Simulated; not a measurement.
# AcCl3 (P6_3/m): V_Cl-Be_Ac, q = 0, part 2 of 2

How does the lattice of AcCl3 (P6_3/m) respond to V_Cl-Be_Ac at charge 0, and which states lie at the filling edge? The model is a cell of 48 host atoms with 1 site emptied and Be put on another atom's site.

Plane-wave PAW DFT, PBEsol; relaxation and single points of a defect supercell.

So far: Starting point; Relaxation, PBEsol.

**3. Single point**

Level of this step: plane-wave PAW DFT, PBEsol; single point of a neutral defect supercell on the structure relaxed with PBEsol.

This run also reports how far each state near the gap is spread.

q0.point/input.yaml reads:

```yaml
crystal:
  checkpoint: "../q0.relax.run"
  host: checkpoint
basis:
  ecutwfc: 420
  xc_grid: 2
hamiltonian:
  xc: pbesol
kpoints:
  mp_grid: { grid: [1, 1, 1], shift: [0.25, 0.25, 0.25] }
scf:
  occupations: { method: fermi_dirac, width: 0.01 }
  max_iter: 60
output:
  forces: true
  eigenvalues: true
  charged_corrections:
    epsilon: [3.43, 3.43, 3.72]
    static_epsilon: [7.27, 7.27, 9.66]
    defect_position: [0.46384, 0.412617, 0.625]
  eigenstates: { localisation: true }
  populations: true
  band_densities: [{ bands: [v1, v1] }, { bands: [c1, c1] }]
  write_density: true
  write_potential: true
  volumetric_format: npy
  elf: true
checkpoint:
  read: "../q0.relax.run"
  write: "../q0.point.run"
  compress: false
  write_wavefunctions: false
  write_every: 100000
```

Command:

```sh
$ dft run input.yaml --threads 4 --pin off --max-ram 7536MiB --backend cpu --events-out ev --progress --plain --runs-dir out
```

Numbers of over 12 decimals in the logs are rounded to 6 here.

The program printed:

```text
[...]
crystal.checkpoint: the structure is that of <dir>, a `relax` run, at its step 17: its result, under pbesol at a charge of 0 e; 47 atoms read, 0 with a starting moment; crystal.structure_sha256 for this input is
Ac: projections on atomic orbitals take those of the free atom [Xe 4f14] 5d10 5f0 6s2 6p6 6d1 7s2, of charge +0.00 (hamiltonian.pseudopotentials.projection_atoms); [...]
[...]
Crystal: 47 atoms, lattice volume = 1350.985 Å³
Basis set: ecut = 420 eV, 26359 PW (Γ), exchange–correlation on 200×200×144 points (8 copies of the dense FFT grid, shifted against one another)
Bands: 287, of which v1, the nominal top of the filled ones, is band 239 counted from 1 (238 counted from 0)
Symmetry: 1 space group operations
[...]
k-points: 1
[...]
iter 1 solved again at ethr=3.38e-12 eV; its pass at ethr=3.10e-3 eV (dr2=1.61e-8 eV) is discarded
[...]
SCF iter   2: F=-211772.929152 eV  HF=-211772.929152 eV  |F-HF|=2.55e-7  |Δ(HF+E_count)|=   2.44e-6  Δρ=5.74e-7  dr2=5.16e-9  ethr=3.38e-12  ⟨swp⟩=8.0  Hψ=1794  notcnv=0
SCF 1 converged in 2 iterations: F = -211772.929152 eV  dr2 = 5.16e-9
[...]
WARN: The output density's exchange-correlation potential varies sharply where the density is thin. Do not read a vacuum level from v_tot or v_xc, or from such a field of the output density. [...]
SCF converged after 2 iterations
Free energy (F): -211772.929152 eV
[...]
Internal energy: -211772.929152 eV  (E = F + TS)
E sigma→0 (E₀):  -211772.929152 eV
Fermi energy:    6.873838 eV
[...]
--- Forces (eV/Å), atoms counted from 1 ---
  atom   1  Ac     0.00017876    -0.00044826     0.00007085
  atom   2  Ac     0.00064066    -0.00161249    -0.00026670
  atom   3  Ac    -0.00041312     0.00223069     0.00149321
  [... 4 atoms left out ...]
  atom   8  Cl    -0.00035513    -0.00178523     0.00120350
  [... 11 atoms left out ...]
  atom  20  Cl     0.00057225    -0.00016385    -0.00128421
  [... 6 atoms left out ...]
  atom  27  Ac     0.00003405     0.00181304    -0.00223188
  [... 1 atom left out ...]
  atom  29  Be    -0.00076012     0.00281193    -0.00141032
  [... 2 atoms left out ...]
  atom  32  Cl    -0.00227152     0.00127120     0.00057838
  [... 1 atom left out ...]
  atom  34  Cl    -0.00076117    -0.00003370     0.00034901
  [... 2 atoms left out ...]
  atom  37  Cl     0.00054653    -0.00074280     0.00023322
  atom  38  Cl     0.00005734    -0.00071468     0.00018384
  [... 5 atoms left out ...]
  atom  44  Cl    -0.00054193    -0.00063404     0.00015894
  [... 3 atoms left out ...]
  max |Σ_I F_I| component: 5.39e-5 eV/Å
--- Band table (eV) ---
[...]
--- Löwdin populations: 47 sites ---
  site symbol       q [e]
     0     Ac     20.6071
     1     Ac     20.6540
     2     Ac     20.5627
  [... 4 atoms left out ...]
     7     Cl      7.3403
  [... 11 atoms left out ...]
    19     Cl      7.2073
  [... 6 atoms left out ...]
    26     Ac     20.5724
  [... 1 atom left out ...]
    28     Be      0.4805
  [... 2 atoms left out ...]
    31     Cl      7.1796
  [... 1 atom left out ...]
    33     Cl      7.1635
  [... 2 atoms left out ...]
    36     Cl      7.3434
    37     Cl      7.1079
  [... 5 atoms left out ...]
    43     Cl      7.1402
  [... 3 atoms left out ...]
  spilling = 0.002286 (of n_electrons = 478.000000)
--- Band densities, each state counted as filled ---
  window                                       electrons  max residual (eV)  cut levels
  bands: [v1, v1]                               2.000000             1.4e-9           0
  bands: [c1, c1]                               2.000000             1.7e-4           0
```

Run time: 19 s. Hardware: 4 threads of Arm Neoverse V2, shared host; peak memory 3.2 GiB; 72 s of CPU time.

From eigenstates.tsv, first k-point; energies on the run's zero. The participation number counts the atoms that a state is spread over, of 47; bands count from 0.

```
spin  band  energy (eV)  occupation  participation  largest share on  share
both   233        4.219        2.00            3.2              Cl20   0.55
both   234        4.265        2.00            9.5              Cl44   0.23
both   235        4.316        2.00           11.9              Cl40   0.17
both   236        4.368        2.00            8.5              Cl32   0.22
both   237        4.436        2.00            8.9              Cl32   0.19
both   238        4.599        2.00            3.5              Cl34   0.40
both   239        9.149        0.00           14.3               Ac3   0.15
both   240        9.271        0.00           14.2              Be29   0.19
both   241        9.559        0.00           25.8               Ac2   0.09
both   242        9.642        0.00           24.9               Ac4   0.09
both   243        9.747        0.00           30.6               Ac1   0.06
```

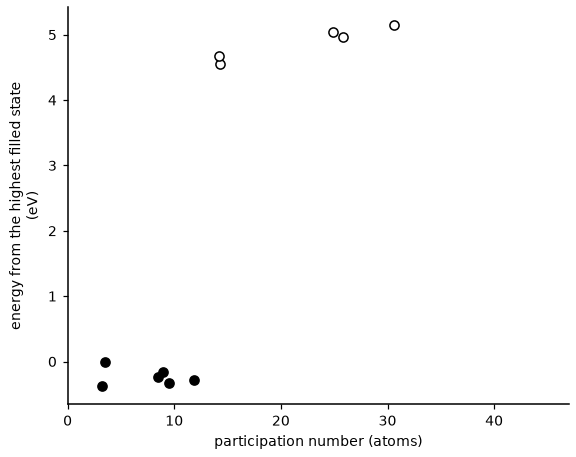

States next to the filling edge at the first k-point: energy against spread. Filled marks are occupied, open marks empty.

Under PBEsol at one point at (¼, ¼, ¼), the highest filled state is spread over 3 of 47 atoms, and the lowest empty one, 4.55 eV above it, is spread over 14 of 47 atoms.

Valence electrons by atom (Löwdin), nearest atoms first, with the excess over far atoms of the same element, which can also hold differences between inequivalent host sites (the log counts sites from 0):

```
atom  distance from the centre (Å)  electrons  excess
Cl44                          2.74      7.140   0.033
 Cl8                          2.77      7.340   0.233
Cl20                          2.80      7.207   0.100
Be29                          2.92      0.481       -
Cl32                          3.00      7.180   0.072
Cl38                          3.80      7.108   0.000
 Ac3                          3.90     20.563  -0.039
Ac27                          3.94     20.572  -0.029
```

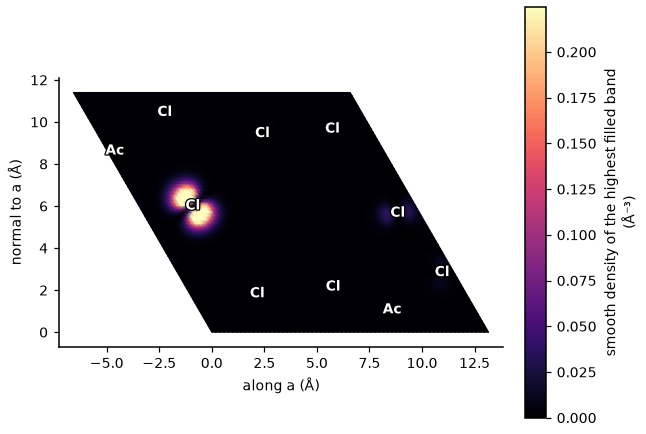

Smooth density of the highest filled band in the ab plane at fractional z = 0.625, through the centre, with atoms of Ac and Cl within 0.45 Å of it.

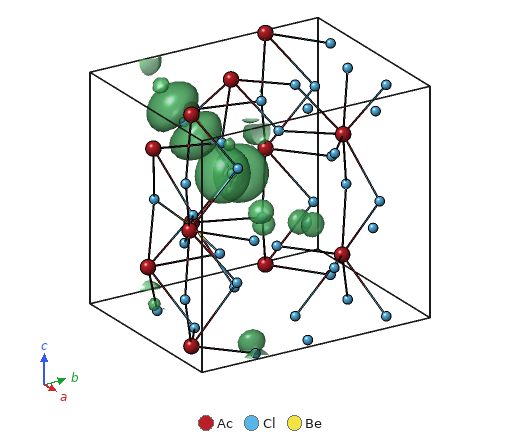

Surface of smooth density of the highest filled band = 0.017 Å⁻³, which holds about 70 % of the integral of its size. Bonds to atoms that aren't drawn are left out. Be lies hidden behind other atoms in this view.

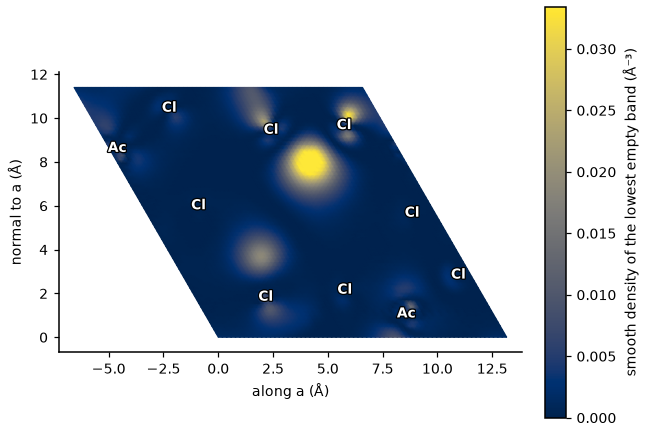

Smooth density of the lowest empty band in the ab plane at fractional z = 0.625, through the centre, with atoms of Ac and Cl within 0.45 Å of it.

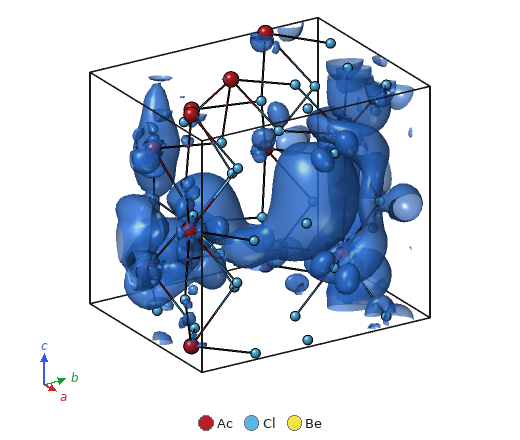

Surface of smooth density of the lowest empty band = 0.0032 Å⁻³, which holds about 70 % of the integral of its size. Bonds to atoms that aren't drawn are left out. Be lies hidden behind other atoms in this view.

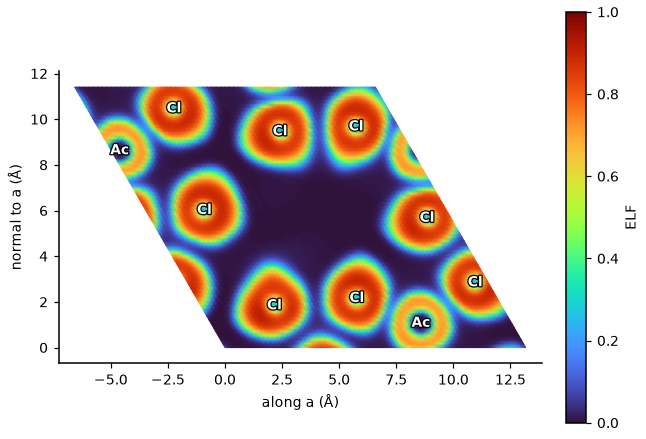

ELF in the ab plane at fractional z = 0.625, through the centre, with atoms of Ac and Cl within 0.45 Å of it. It is the smooth field of the valence electrons, not physical close to the nuclei.

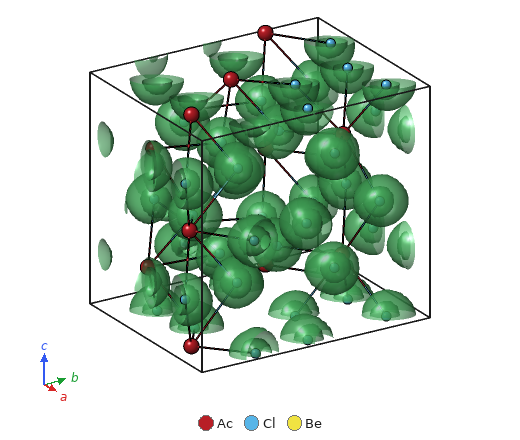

Surface of ELF = 0.83. Bonds to atoms that aren't drawn are left out. Be lies hidden behind other atoms in this view.

**4. A twin run**

The first relaxation is repeated from undisplaced atoms, with a change in its input.

q0.try0/input.yaml reads:

```yaml
crystal:
  lattice:
    - [11.40546705, 6.58494953, 0.0]
    - [-11.4054671, 6.58494944, 0.0]
    - [0.0, 0.0, 4.49702315]
  atoms:
    - { symbol: Ac, position: [0.0, 0.33333333, 0.75] }
    - { symbol: Ac, position: [0.33333333, 0.0, 0.75] }
    - { symbol: Ac, position: [0.66666667, 0.66666667, 0.75] }
    - { symbol: Ac, position: [0.0, 0.66666667, 0.25] }
    - { symbol: Ac, position: [0.33333333, 0.33333333, 0.25] }
    - { symbol: Ac, position: [0.66666667, 0.0, 0.25] }
    - { symbol: Cl, position: [0.10244526, 0.59434648, 0.75] }
    - { symbol: Cl, position: [0.43577859, 0.26101315, 0.75] }
    - { symbol: Cl, position: [0.76911192, 0.92767981, 0.75] }
    - { symbol: Cl, position: [0.17476544, 0.43577859, 0.25] }
    - { symbol: Cl, position: [0.50809878, 0.10244526, 0.25] }
    - { symbol: Cl, position: [0.84143211, 0.76911192, 0.25] }
    - { symbol: Cl, position: [0.23088808, 0.07232019, 0.25] }
    - { symbol: Cl, position: [0.56422141, 0.73898685, 0.25] }
    - { symbol: Cl, position: [0.89755474, 0.40565352, 0.25] }
    - { symbol: Cl, position: [0.15856789, 0.23088808, 0.75] }
    - { symbol: Cl, position: [0.49190122, 0.89755474, 0.75] }
    - { symbol: Cl, position: [0.82523456, 0.56422141, 0.75] }
    - { symbol: Cl, position: [0.07232019, 0.84143211, 0.75] }
    - { symbol: Cl, position: [0.40565352, 0.50809878, 0.75] }
    - { symbol: Cl, position: [0.73898685, 0.17476544, 0.75] }
    - { symbol: Cl, position: [0.26101315, 0.82523456, 0.25] }
    - { symbol: Cl, position: [0.59434648, 0.49190122, 0.25] }
    - { symbol: Cl, position: [0.92767981, 0.15856789, 0.25] }
  supercell: [1, 1, 2]
  defects: [{ vacancy: 46 }, { substitution: { at: 28, symbol: Be } }]
basis:
  ecutwfc: 420
  xc_grid: 2
hamiltonian:
  xc: pbesol
kpoints:
  mp_grid: { grid: [1, 1, 1], shift: [0.25, 0.25, 0.25] }
scf:
  occupations: { method: fermi_dirac, width: 0.01 }
  max_iter: 60
output:
  forces: true
  charged_corrections:
    epsilon: [3.43, 3.43, 3.72]
    static_epsilon: [7.27, 7.27, 9.66]
    defect_position: [0.46384, 0.412617, 0.625]
relax:
  f_tol: 0.02
  max_steps: 40
  escape_saddle: false
```

The program printed:

```text
[...]
Crystal: 47 atoms, lattice volume = 1350.985 Å³
Basis set: ecut = 420 eV, 26359 PW (Γ), exchange–correlation on 200×200×144 points (8 copies of the dense FFT grid, shifted against one another)
Bands: 287, of which v1, the nominal top of the filled ones, is band 239 counted from 1 (238 counted from 0)
Symmetry: 1 space group operations
k-points: 1
[...]
SCF iter   1: F=—  HF=-211827.924103 eV  |F-HF|=—  |Δ(HF+E_count)|=         —  Δρ=7.78e-2  dr2=2.57e2  ethr=3.10e-3  ⟨swp⟩=14.0  Hψ=1921  notcnv=0  defer=13
[...]
SCF iter  10: F=-211768.950649 eV  HF=-211768.950631 eV  |F-HF|=1.75e-5  |Δ(HF+E_count)|=   8.08e-5  Δρ=4.52e-6  dr2=3.63e-7  ethr=7.50e-10  ⟨swp⟩=2.0  Hψ=894  notcnv=0
SCF 1 converged in 10 iterations: F = -211768.950649 eV  dr2 = 3.63e-7
[...]
relax step   1: F+E_penalty+E_count = -211768.95064882 eV  Δ(F+E_penalty+E_count) = +0.000e0 eV  max|allowed force component| = 1.273e0 eV/Å  Δτ_max = 0.0000 Å  (10 SCF iters, dr2 threshold 1.00e-5 eV, accepted)
[...]
relax step   2: F+E_penalty+E_count = -211769.78908066 eV  Δ(F+E_penalty+E_count) = -8.384e-1 eV  max|allowed force component| = 1.004e0 eV/Å  Δτ_max = 0.1950 Å  (8 SCF iters, dr2 threshold 1.00e-4 eV, accepted)
[...]
relax step   5: F+E_penalty+E_count = -211771.25187949 eV  Δ(F+E_penalty+E_count) = -4.751e-1 eV  max|allowed force component| = 1.512e0 eV/Å  Δτ_max = 0.1951 Å  (7 SCF iters, dr2 threshold 1.00e-4 eV, accepted)
[...]
relax step  10: F+E_penalty+E_count = -211772.77340947 eV  Δ(F+E_penalty+E_count) = -1.756e-1 eV  max|allowed force component| = 3.978e-1 eV/Å  Δτ_max = 0.1951 Å  (7 SCF iters, dr2 threshold 1.00e-4 eV, accepted)
[...]
relax step  14: F+E_penalty+E_count = -211772.88655365 eV  Δ(F+E_penalty+E_count) = -3.621e-4 eV  max|allowed force component| = 9.076e-3 eV/Å  Δτ_max = 0.0057 Å  (5 SCF iters, accepted)
NSCF: frozen V_eff on 1 k-points
[...]
SCF converged after 5 iterations
Free energy (F): -211772.886554 eV
[...]
Internal energy: -211772.886554 eV  (E = F + TS)
E sigma→0 (E₀):  -211772.886554 eV
Fermi energy:    6.867767 eV
[...]
--- Forces (eV/Å), atoms counted from 1 ---
  atom   1  Ac     0.00091706     0.00441674     0.00291914
  atom   2  Ac     0.00155007     0.00018051    -0.00555588
  atom   3  Ac     0.00198226    -0.00258150     0.00112848
  [... 4 atoms left out ...]
  atom   8  Cl     0.00146267     0.00116502    -0.00429460
  [... 11 atoms left out ...]
  atom  20  Cl    -0.00000472     0.00073889    -0.00156260
  [... 6 atoms left out ...]
  atom  27  Ac     0.00193107    -0.00258652    -0.00115184
  [... 1 atom left out ...]
  atom  29  Be    -0.00866842    -0.00213913     0.00007613
  [... 2 atoms left out ...]
  atom  32  Cl     0.00152838     0.00109270     0.00426775
  [... 1 atom left out ...]
  atom  34  Cl     0.00173178    -0.00312412     0.00004294
  [... 2 atoms left out ...]
  atom  37  Cl    -0.00346465     0.00178928    -0.00003593
  atom  38  Cl    -0.00011248     0.00083708     0.00003499
  [... 5 atoms left out ...]
  atom  44  Cl     0.00006504     0.00077864     0.00147003
  [... 3 atoms left out ...]
  max |Σ_I F_I| component: 2.79e-4 eV/Å
--- Band table (eV) ---
[...]
--- Relaxed structure (14 steps of the walk, 14 accepted, 0 SCFs on fresh bases) ---
  F+E_penalty+E_count = -211772.88655365 eV   max|allowed force component| = 9.076e-3 eV/Å
  atoms:
    - { symbol: Ac, position: [0.002308, 0.340089, 0.380084] }
    - { symbol: Ac, position: [0.337807, 0.005116, 0.369679] }
    - { symbol: Ac, position: [0.670546, 0.676167, 0.365542] }
    [... 4 atoms left out ...]
    - { symbol: Cl, position: [0.442585, 0.255870, 0.369165] }
    [... 11 atoms left out ...]
    - { symbol: Cl, position: [0.427310, 0.509510, 0.370685] }
    [... 6 atoms left out ...]
    - { symbol: Ac, position: [0.670651, 0.676239, 0.884479] }
    [... 1 atom left out ...]
    - { symbol: Be, position: [0.183902, 0.192968, 0.625042] }
    [... 2 atoms left out ...]
    - { symbol: Cl, position: [0.442298, 0.255701, 0.880715] }
    [... 1 atom left out ...]
    - { symbol: Cl, position: [0.162787, 0.448869, 0.625026] }
    [... 2 atoms left out ...]
    - { symbol: Cl, position: [0.218966, 0.065251, 0.625048] }
    - { symbol: Cl, position: [0.567933, 0.736535, 0.624962] }
    [... 5 atoms left out ...]
    - { symbol: Cl, position: [0.427457, 0.509423, 0.879250] }
    [... 3 atoms left out ...]
```

Run time: 4.2 min. Hardware: 4 threads; peak memory 3.2 GiB; 16 min of CPU time.

The change under test: symmetric start. Keys that steer the run, such as step limits, occupations and the start, can differ too, as the input shows.

Step by step:

```
step  energy less that of the first step (eV)  largest force component (eV/Å)
   1                                   0.0000                          1.2730
   2                                  -0.8384                          1.0044
   3                                  -1.3665                          1.1587
   4                                  -1.8261                          1.4318
   5                                  -2.3012                          1.5115
   6                                  -2.7605                          1.3360
   7                                  -3.1357                          1.0047
   8                                  -3.4353                          0.7126
   9                                  -3.6472                          0.4867
  10                                  -3.8228                          0.3978
  11                                  -3.9240                          0.1245
  12                                  -3.9321                          0.0749
  13                                  -3.9355                          0.0288
  14                                  -3.9359                          0.0091
```

The atoms that moved most (Å):

```
atom      dx      dy      dz  length
Be29  -0.103  -1.908   0.000   1.911
Cl16   0.027   0.049   0.439   0.443
Cl40   0.027   0.048  -0.438   0.442
 Ac5   0.240   0.242   0.000   0.341
Cl34  -0.286   0.007   0.000   0.286
Cl10   0.262  -0.105  -0.001   0.282
Cl44   0.234   0.152   0.038   0.281
Cl20   0.231   0.152  -0.039   0.279
```

With the change (symmetric start) the relaxation ends 0.043 eV above the first.

From the caveats of place-levels on the PBEsol run of this state at one point at (¼, ¼, ¼), each cut to its opening words:

- charge 0: its alignment with the host at atomic sites is doubtful: a part of the defect, Be at [0.2726, 0.2050, 0.4838], stands 2.92 Å off the defect's place or the [...]
- charge 0: its alignment with the host at atomic sites is doubtful: the mean over the far sites moves by +0.0610 eV from their farther parts to their nearer, more than [...]
- charge 0: the far atoms show a dipole or second moment of the defect's charge, for which the correction takes or leaves out 0.261 eV: further moments aren't read, and [...]

The relaxation ends 84 meV an atom lower, with a largest force component of 0.0091 eV/Å.

**5. Outcome**

```json
{
  "charge": "0",
  "total moment": "none, the run has no spin polarisation",
  "energy gained in the first finished relaxation of this state as set up": "4.54 eV, from the randomly displaced start",
  "largest displacement from the ideal sites": "1.93 Å",
  "atoms nearest to the centre": "Cl 2.74, Cl 2.77, Cl 2.80, Be 2.92, Cl 3.00, Cl 3.80 Å",
  "highest filled state at the first k-point": "spread over 3 of 47 atoms",
  "lowest empty state at the first k-point": "4.55 eV above it, spread over 14 of 47 atoms"
}
```

What this shows: At charge 0 the cell relaxes by 4.54 eV from its start (a figure that depends in part on that start) in its first finished relaxation; after the last one (PBEsol) atoms stand up to 1.93 Å from the ideal sites; at the first k-point the highest filled state is spread over 3 of 47 atoms and the lowest empty one lies 4.55 eV above it. place-levels (PBEsol) holds charge 0 at 0 μB (lowest) and 2 μB (4.36 eV over the lowest), and puts (+1/0) at 0.10 eV and (0/−1) at 4.81 eV above the valence top, with a gap of 4.94 eV. The energy fell by 4.537 eV from the randomly displaced start; against the sites as typed, Be29 ends farthest off, by 1.93 Å, once the mean shift is taken out. With the change (symmetric start) the relaxation ends 0.043 eV above the first. Keep in mind: one k-point off the zone centre stands for the whole zone; the images are only 9.0 Å apart; PBEsol makes the gap too small and tends to spread out bound carriers; spin–orbit coupling, which can matter with heavy atoms, is left out.

[Logs are printed without paths, hosts, clocks, repeated set-up lines and the standing remarks that a program may print on its own settings, such as how far it seeks lower states.]

[Hosts, paths, dates, database ids (printed as entryN), source tags and the programs' standing remarks are cut or masked in the printed files.]

[A defect's name tells the site on which it was built; relaxed atoms can leave that site.]

[For some hosts the program warned that the k-mesh of the response run may be too coarse for force constants and the static dielectric constant; such warnings are not shown here.]
